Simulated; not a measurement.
# TiO₂: conductivity and thermopower by direction

TiO₂ (space group P3₁21, No. 152), with a = 5.704 Å and c = 6.263 Å. The plot compares the c axis with directions perpendicular to it, at 300 K. The bands were computed in the unnamed code with PBEsol on 12 × 12 × 8 k-points. The curves assume rigid bands and one relaxation time τ for all carriers. The cell was relaxed with the same functional.

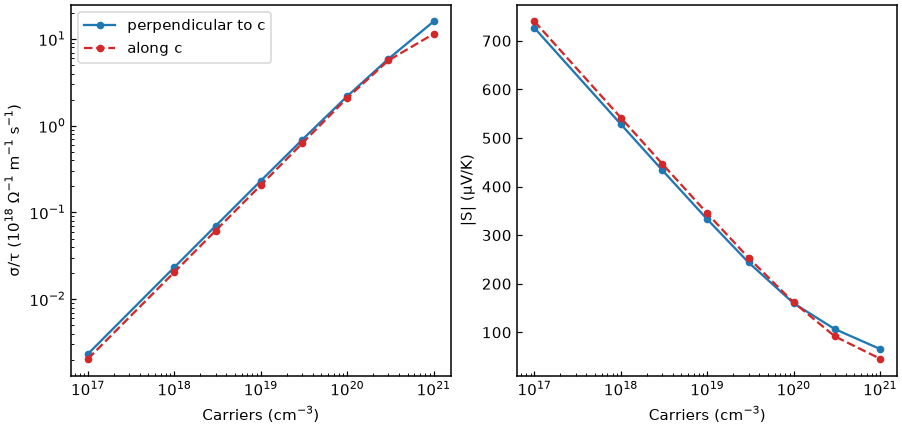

At 10²⁰ electrons per cm³ σ/τ is nearly the same in both directions, while |S| differs by 2 µV/K (160 perpendicular to c, 161 along it). The ratio is that of σ/τ; a relaxation time that depends on direction would change it. This is not the usual form of TiO₂, which has the space group P4₂/mnm.

Wall times in the study that this comes from, which may hold more runs than are used here (unnamed code, PBEsol, TiO2, 9 atoms, k-mesh 6×6×4, cutoff 600 eV), all on 8 threads of Arm Neoverse V1, shared host:

| run | dense mesh | runs | wall time |
| --- | --- | --- | --- |
| SCF | – | 1 | 3.8 s |
| cell relaxation | – | 3 | 14 to 49 s each |
| SCF, dense-mesh levels and bands, from a saved state | 12×12×8 | 1 | 33 s |
| SCF and states at listed k-points, from a saved state | – | 1 | 55 s |

Each time is that of one step. Some steps read the files of earlier runs, which need not all be listed here.
